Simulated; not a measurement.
# Single-point calculation of MgSi32

- system: MgSi32 (defect cell, 33 atoms in the cell)
- method: DFT, revPBE, plane waves, PAW, no spin polarisation

The structure derives from a Materials Project entry. Figures and captions count atoms from 1; the log counts them from 0 in places.

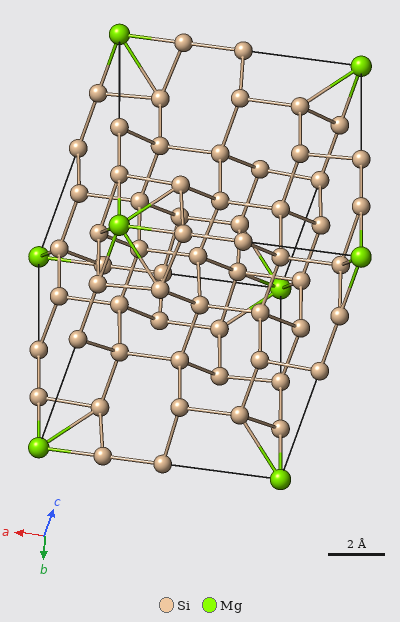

Fig. 1: The input geometry (ball-and-stick view of the cell of the calculation, seen at an oblique angle). Near neighbours in the crystal (not all of them lie inside the picture): Si has 1 Mg at 2.50 to 2.76 Å and 4 Si at 2.33 to 2.43 Å; Si has 4 Si at 2.33 to 2.35 Å; Mg has 10 Si at 2.50 to 2.76 Å.

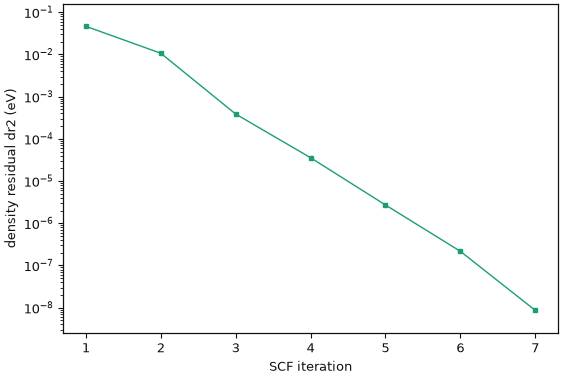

Fig. 2: Convergence of the self-consistent field: density residual dr2 against the SCF iteration. The residual falls at every step.

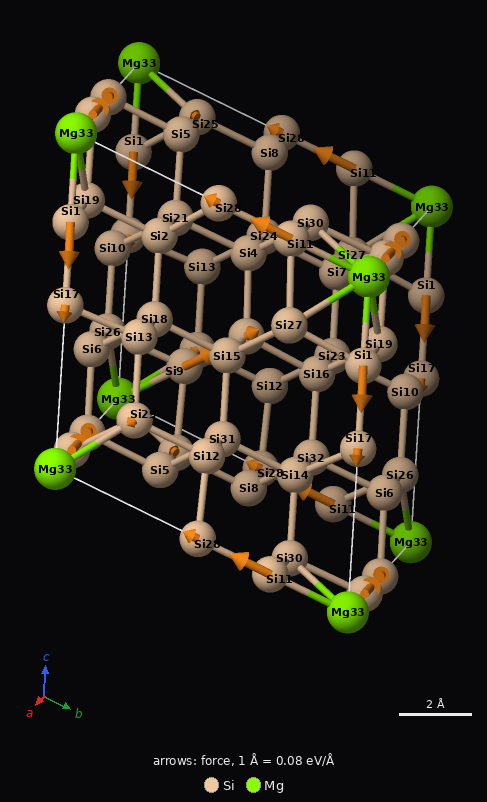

Fig. 3: Forces on the atoms as orange arrows (ball-and-stick view of the cell of the calculation, seen slightly off an axis; atoms are numbered from 1 in the order of the input); the smallest are left out. The largest act on Si1, Si3, Si9, Si11 (0.11 eV/Å); Si17, Si20, Si22, Si28 (0.04 eV/Å). The geometry is not a stationary point of this energy.

The input and output of the run follow.

## Input file
```yaml
crystal:
  lattice:
    - [-5.44370238, 5.44370238, -5.44370238]
    - [-5.44370238, -5.44370238, 5.44370238]
    - [5.44370238, 5.44370238, 5.44370238]
  atoms:
    - { symbol: Si, position: [-0.0002476196, -0.0001279209, 0.7339284723] }
    - { symbol: Si, position: [0.7478548159, 0.2487117944, 0.7471964504] }
    - { symbol: Si, position: [0.7345827565, -0.0001098251, -0.0009985627] }
    - { symbol: Si, position: [0.4990819391, 0.4992455817, 0.7502385371] }
    - { symbol: Si, position: [0.500382461, 0.2517574149, -0.0009404425] }
    - { symbol: Si, position: [0.500394188, -9.66349e-05, 0.2508979622] }
    - { symbol: Si, position: [0.248507019, 0.7480522675, 0.7471920987] }
    - { symbol: Si, position: [0.2515170208, 0.5005539099, -0.0009887484] }
    - { symbol: Si, position: [0.2648019503, 0.2649778684, 0.2641276579] }
    - { symbol: Si, position: [0.2515321563, -8.06014e-05, 0.4996574905] }
    - { symbol: Si, position: [-0.0002606188, 0.7348256632, -0.00094724] }
    - { symbol: Si, position: [-0.0002567545, 0.5005702135, 0.2509009371] }
    - { symbol: Si, position: [-0.0002885133, 0.2517744935, 0.4997178038] }
    - { symbol: Si, position: [0.74784893, 0.7480577371, 0.2478520464] }
    - { symbol: Si, position: [0.7508698373, 0.4992536511, 0.4983530997] }
    - { symbol: Si, position: [0.4990480071, 0.7511090307, 0.4984032298] }
    - { symbol: Si, position: [-0.0003059966, -7.03226e-05, 0.486507827] }
    - { symbol: Si, position: [0.7497120859, 0.2499424897, 0.4990568605] }
    - { symbol: Si, position: [0.7467121086, -8.3974e-05, 0.745990091] }
    - { symbol: Si, position: [0.5121941574, 0.5124282766, 0.5115447853] }
    - { symbol: Si, position: [0.4996903283, 0.249875099, 0.7490333301] }
    - { symbol: Si, position: [0.487209941, -9.49205e-05, -0.0009595038] }
    - { symbol: Si, position: [0.2497184918, 0.7499555821, 0.4990630121] }
    - { symbol: Si, position: [0.2497490456, 0.4999223091, 0.7490492669] }
    - { symbol: Si, position: [0.2527590675, 0.2529620971, -0.0009503605] }
    - { symbol: Si, position: [0.2527675481, -9.78247e-05, 0.2520487972] }
    - { symbol: Si, position: [-0.0003096727, 0.7468413401, 0.7460095034] }
    - { symbol: Si, position: [-0.0003121818, 0.4873667553, -0.0009581759] }
    - { symbol: Si, position: [-0.0002981828, 0.2529361024, 0.252090079] }
    - { symbol: Si, position: [0.7466844214, 0.7468925078, -0.0009423014] }
    - { symbol: Si, position: [0.7497423194, 0.4999188248, 0.2490462792] }
    - { symbol: Si, position: [0.4996821161, 0.7498785023, 0.2490319788] }
    - { symbol: Mg, position: [-0.0003024548, -4.97797e-05, -0.0009558655] }
  host:
    lattice:
      - [0.0, 2.72185119, 2.72185119]
      - [2.72185119, 0.0, 2.72185119]
      - [2.72185119, 2.72185119, 0.0]
    atoms:
      - { symbol: Si, position: [0.75, 0.75, 0.75] }
      - { symbol: Si, position: [0.5, 0.5, 0.5] }
  symmetry: { detect: false }
basis:
  xc_grid: 3
kpoints:
  mp_grid: { grid: [2, 2, 2], shift: [0.5, 0.5, 0.5] }
hamiltonian:
  xc: revpbe
scf:
  occupations: { method: gaussian, width: 0.01 }
output:
  forces: true
  eigenvalues: true
```

Launch command:
```bash
dft run input.yaml --threads 8 --pin off --max-ram 20480MiB --backend cpu --events-out ev --progress --plain --runs-dir out
```

## Log
```
Engine: dft, x86_64-unknown-linux-gnu
Pseudopotentials: kind: paw
Pseudopotential: Si, paw, valence charge 4, recommended cutoff 420 eV (normal), Si.paw
Pseudopotential: Mg, paw, valence charge 10, recommended cutoff 420 eV (normal), Mg.paw
Functional definition: revPBE
  parameter kappa = 1.245
  parameter beta = 0.06672455060314922
  exchange = pbe_x(kappa = kappa, mu = beta*pi^2/3)
  correlation = pbe_c(beta = beta)
Crystal: 33 atoms, lattice volume = 645.272 Å³
Basis set: ecut = 420 eV, 12623 PW (Γ), exchange–correlation on 192×192×192 points (27 copies of the dense FFT grid, shifted against one another)
Bands: 102, of which v1, the nominal top of the filled ones, is band 69 counted from 1 (68 counted from 0)
Symmetry: 1 space group operations
k-points: 4 of 8 (time reversal used)
Non-local potential: Si, projectors of the file, l = 0: 2, l = 1: 2, l = 2: 2
Non-local potential: Mg, projectors of the file, l = 0: 3, l = 1: 2, l = 2: 1
PAW form: soft (Blöchl's): semilocal exchange-correlation on the pseudo side does not see the compensation charge
PAW frozen core: Si, regenerated for the run's functional, and the local potential with it (the file was generated under x = pbe(κ = 0.804, μ = 0.2195149727645171), c = pbe(β = 0.06672455060314922))
PAW frozen core: Mg, regenerated for the run's functional, and the local potential with it (the file was generated under x = pbe(κ = 0.804, μ = 0.2195149727645171), c = pbe(β = 0.06672455060314922))
PAW one-centre angular grid: Si, 110 points (default); XC on 64 Gauss nodes
PAW one-centre angular grid: Mg, 110 points (default); XC on 64 Gauss nodes
Initial density: superposition of atomic densities (neutral atoms: chi_scale 0, normalization atom), corrected by the library's trained network
Initial wavefunctions: pseudopotential atomic-orbital guess
Functional: x = revpbe(κ = 1.245, μ = 0.2195149727645171), c = pbe(β = 0.06672455060314922)
SCF iter   1: F=—  HF=-22340.483135 eV  |F-HF|=—  |Δ(HF+E_count)|=         —  Δρ=2.05e-3  dr2=4.65e-2  ethr=1.77e-3  ⟨swp⟩=6.2  Hψ=1992  notcnv=0  defer=36
preconditioner: auto → Resta (q_TF=auto, 2.110 Å⁻¹)  ε∞=5.5  [insulator: Δε(μ)=0.283 eV  Ē_g=7.899 eV  σ=0.010 eV  W_gap=1.00  n_scr=86 (ndim 8)  ℏωp=16.7 eV  f_vac=0.000  D(μ)=0.00/eV (n_scr^D=0)  ε∞_Penn≈5.5]
SCF iter   2: F=—  HF=-22340.478548 eV  |F-HF|=—  |Δ(HF+E_count)|=   4.59e-3  Δρ=1.05e-3  dr2=1.07e-2  ethr=3.37e-5  ⟨swp⟩=4.0  Hψ=794  notcnv=0  defer=99
SCF iter   3: F=—  HF=-22340.477608 eV  |F-HF|=—  |Δ(HF+E_count)|=   9.39e-4  Δρ=1.96e-4  dr2=3.88e-4  ethr=7.78e-6  ⟨swp⟩=3.2  Hψ=615  notcnv=0  defer=27
automatic band count: iteration 3 solves 84 bands in place of 102: the levels show a gap, and the empty bands left out lie too high to hold charge; the band table lists the bands solved (type scf.n_extra_bands for more)
SCF iter   4: F=—  HF=-22340.477625 eV  |F-HF|=—  |Δ(HF+E_count)|=   1.64e-5  Δρ=5.48e-5  dr2=3.58e-5  ethr=2.82e-7  ⟨swp⟩=2.0  Hψ=585  notcnv=0  defer=27
SCF iter   5: F=—  HF=-22340.477809 eV  |F-HF|=—  |Δ(HF+E_count)|=   1.84e-4  Δρ=1.84e-5  dr2=2.72e-6  ethr=2.59e-8  ⟨swp⟩=2.0  Hψ=585  notcnv=0  defer=27
SCF iter   6: F=—  HF=-22340.477814 eV  |F-HF|=—  |Δ(HF+E_count)|=   4.46e-6  Δρ=4.96e-6  dr2=2.17e-7  ethr=1.97e-9  ⟨swp⟩=2.0  Hψ=569  notcnv=0  defer=27
SCF iter   7: F=-22340.477814 eV  HF=-22340.477814 eV  |F-HF|=8.33e-9  |Δ(HF+E_count)|=   4.05e-7  Δρ=9.52e-7  dr2=8.66e-9  ethr=7.25e-11  ⟨swp⟩=10.2  Hψ=1494  notcnv=0
SCF 1 converged in 7 iterations: F = -22340.477814 eV  dr2 = 8.66e-9
  greatest PAW one-centre occupation: 1.000 electrons in one spin orbital (limit 2), on the Mg atom at site 32 (counted from 0), in its partial waves of l = 0
SCF converged after 7 iterations
Free energy (F): -22340.477814 eV
Harris-Foulkes:  -22340.477814 eV  (|F-HF|=8.33e-9)
Internal energy: -22340.477814 eV  (E = F + TS)
E sigma→0 (E₀):  -22340.477814 eV
Fermi energy:    7.636495 eV
--- Per-component energies (eV) ---
  E_band       = -165.566394
  E_kinetic    = 1374.494359
  E_local      = -2993.001074  (includes V_loc(G=0)·N_el)
  E_nonlocal   = 913.557982
  E_hartree    = 1086.220026
  E_xc         = -1800.700259
  E_vxc        = -1535.646749  (∫ρ·V_xc dr)
  E_paw        = -16769.839830  (= ΣΔE_a)
  E_vpaw       = -97.411247  (= ΣTr[D̂ρ^β])
  E_aug_tail   = 0.000200  (compensation charges beyond the density's cutoff)
  E_ewald      = -4150.583964
  E_core_change = -0.625255  (= ΣΔE_core)
  E_smearing   = -0.000000  (= −TS)
  E_closure    = -0.000000  (closes the sum)
  Σ components = -22340.477814   (vs F -22340.477814, Δ=0.00e0)
--- Forces (eV/Å), atoms counted from 1 ---
  atom   1  Si    -0.06217156    -0.06259346    -0.05991643
  atom   2  Si    -0.00537705    -0.01781236     0.00471798
  atom   3  Si     0.06045118    -0.06034055     0.06224652
  atom   4  Si     0.01696288    -0.00484807    -0.00503408
  atom   5  Si    -0.01727848     0.00458967    -0.00501431
  atom   6  Si    -0.00611501     0.01716520    -0.00543683
  atom   7  Si    -0.00614319     0.00539345    -0.01664475
  atom   8  Si    -0.01770048    -0.00338066     0.00489332
  atom   9  Si    -0.06342589     0.06216318     0.06391634
  atom  10  Si     0.00550093     0.01769587     0.00542462
  atom  11  Si     0.06381001     0.06083279    -0.06114276
  atom  12  Si    -0.00473827    -0.00444233     0.01817321
  atom  13  Si     0.00442175     0.00479571     0.01812561
  atom  14  Si     0.01675741     0.00519941     0.00504794
  atom  15  Si     0.00571435    -0.00419195    -0.01578587
  atom  16  Si     0.00402292    -0.01809209    -0.00525838
  atom  17  Si    -0.02223345    -0.02227781    -0.02456763
  atom  18  Si     0.00085192     0.00033528    -0.00095800
  atom  19  Si     0.00075218     0.02132194    -0.00046482
  atom  20  Si    -0.02307973     0.02477003     0.02228096
  atom  21  Si    -0.00088859    -0.00020620     0.00069897
  atom  22  Si     0.02544111    -0.02472092     0.02458913
  atom  23  Si     0.00113783    -0.00002897    -0.00116114
  atom  24  Si     0.00094295    -0.00102406    -0.00026693
  atom  25  Si     0.02211837    -0.00017794    -0.00109933
  atom  26  Si     0.00042892    -0.02162894     0.00067201
  atom  27  Si    -0.00086179    -0.00030383     0.02119137
  atom  28  Si     0.02179669     0.02207954    -0.02257343
  atom  29  Si    -0.00016692    -0.00074447    -0.02245702
  atom  30  Si    -0.02175244     0.00046873    -0.00157677
  atom  31  Si    -0.00025590    -0.00108721    -0.00040958
  atom  32  Si    -0.00002599     0.00022048     0.00031113
  atom  33  Mg     0.00110262     0.00086976    -0.00251982
  max |Σ_I F_I| component: 1.20e-6 eV/Å
--- Band table (eV) ---
  k-point 0: bands = ["-69.3482", "-35.9723", "-35.9723", "-35.9723", "-4.8603", "-4.6674", "-4.6674", "-4.6673", "-2.9150", "-2.8655", "-2.8653", "-2.8651", "-2.7868", "-2.7867", "-2.7867", "-2.7850", "-2.7848", "-2.6968", "-2.6967", "-2.6967", "-0.1230", "-0.0134", "-0.0133", "-0.0131", "0.0533", "0.0534", "0.0535", "0.1206", "0.1207", "0.1290", "0.1291", "0.1293", "2.3792", "2.5060", "2.5060", "2.5061", "2.6117", "2.8061", "2.8062", "2.8063", "2.9368", "2.9369", "2.9369", "2.9504", "2.9505", "2.9506", "2.9522", "2.9523", "4.0706", "4.0707", "4.0708", "4.2078", "4.2079", "4.2489", "4.2491", "4.2492", "4.2998", "4.2999", "4.3000", "4.3404", "5.6115", "5.6115", "5.6117", "5.6446", "5.6447", "5.7301", "5.7303", "5.7305", "7.5002", "7.7731", "7.7732", "7.7733", "7.8928", "7.8929", "7.9242", "7.9243", "7.9244", "8.0401", "8.0402", "8.0403", "8.3899", "8.4176", "8.4177", "8.4178"]
  k-point 1: bands = ["-69.3482", "-35.9723", "-35.9723", "-35.9723", "-5.2509", "-4.2862", "-4.1758", "-4.1757", "-4.1063", "-3.3676", "-3.3461", "-3.3191", "-3.3189", "-3.1127", "-2.4526", "-2.3996", "-2.3995", "-2.3264", "-1.3211", "-1.3054", "-1.3053", "-1.2475", "-0.1730", "-0.1488", "-0.1487", "-0.0786", "-0.0657", "0.0985", "0.0996", "0.0997", "0.6938", "2.0034", "2.1163", "2.1196", "2.1197", "2.1744", "2.2301", "2.2302", "2.2554", "2.9020", "2.9909", "2.9909", "3.0888", "3.5143", "3.6887", "3.6887", "3.7361", "3.7728", "3.8328", "3.8328", "3.8840", "3.8894", "3.8895", "3.9086", "3.9610", "4.0092", "4.0093", "4.9385", "4.9716", "4.9716", "5.0362", "5.1018", "5.1500", "5.1603", "5.1605", "5.2282", "5.6170", "5.6171", "6.9716", "7.8549", "8.1787", "8.3051", "8.3052", "8.3151", "8.4038", "8.6675", "8.6932", "8.6933", "8.7534", "8.7881", "8.8509", "8.8510", "8.8754", "9.2065"]
  k-point 2: bands = ["-69.3482", "-35.9723", "-35.9723", "-35.9723", "-5.2509", "-4.2864", "-4.1757", "-4.1756", "-4.1062", "-3.3677", "-3.3462", "-3.3190", "-3.3189", "-3.1127", "-2.4527", "-2.3995", "-2.3994", "-2.3263", "-1.3213", "-1.3053", "-1.3053", "-1.2473", "-0.1731", "-0.1488", "-0.1487", "-0.0786", "-0.0656", "0.0987", "0.0995", "0.0996", "0.6938", "2.0033", "2.1162", "2.1197", "2.1198", "2.1745", "2.2300", "2.2301", "2.2555", "2.9020", "2.9909", "2.9909", "3.0888", "3.5143", "3.6886", "3.6887", "3.7361", "3.7729", "3.8328", "3.8328", "3.8840", "3.8895", "3.8895", "3.9085", "3.9611", "4.0092", "4.0093", "4.9385", "4.9715", "4.9716", "5.0363", "5.1018", "5.1500", "5.1602", "5.1603", "5.2285", "5.6170", "5.6171", "6.9715", "7.8548", "8.1789", "8.3051", "8.3052", "8.3152", "8.4037", "8.6675", "8.6933", "8.6934", "8.7534", "8.7880", "8.8508", "8.8511", "8.8755", "9.2064"]
  k-point 3: bands = ["-69.3482", "-35.9723", "-35.9723", "-35.9723", "-5.2509", "-4.2864", "-4.1758", "-4.1756", "-4.1062", "-3.3676", "-3.3461", "-3.3191", "-3.3188", "-3.1127", "-2.4527", "-2.3996", "-2.3994", "-2.3263", "-1.3212", "-1.3054", "-1.3053", "-1.2474", "-0.1731", "-0.1488", "-0.1487", "-0.0786", "-0.0656", "0.0986", "0.0994", "0.0998", "0.6938", "2.0033", "2.1162", "2.1196", "2.1197", "2.1745", "2.2300", "2.2302", "2.2555", "2.9021", "2.9909", "2.9909", "3.0888", "3.5143", "3.6886", "3.6888", "3.7361", "3.7729", "3.8327", "3.8328", "3.8840", "3.8895", "3.8895", "3.9085", "3.9611", "4.0091", "4.0094", "4.9385", "4.9715", "4.9717", "5.0363", "5.1018", "5.1500", "5.1602", "5.1604", "5.2283", "5.6169", "5.6171", "6.9715", "7.8549", "8.1788", "8.3050", "8.3053", "8.3151", "8.4037", "8.6675", "8.6932", "8.6934", "8.7534", "8.7881", "8.8508", "8.8511", "8.8755", "9.2064"]
```

## Summary

```tsv
quantity	value
outcome	converged
electrons treated	138
free energy	−22340.4778 eV
Fermi energy	7.636 eV
gap on the k-point mesh	0.27 eV
largest force (length of the vector)	0.109 eV/Å
hardware	8 threads of AMD EPYC (Zen 3), 189 GiB of memory available, shared host
wall time	14 s (CPU time 82 s)
peak memory	1.7 GiB
```

## Notes

Settings chosen away from the usual ones: hamiltonian.xc set to revpbe (from r2scan); crystal.symmetry set to {"detect": false}; basis.ecutwfc removed.
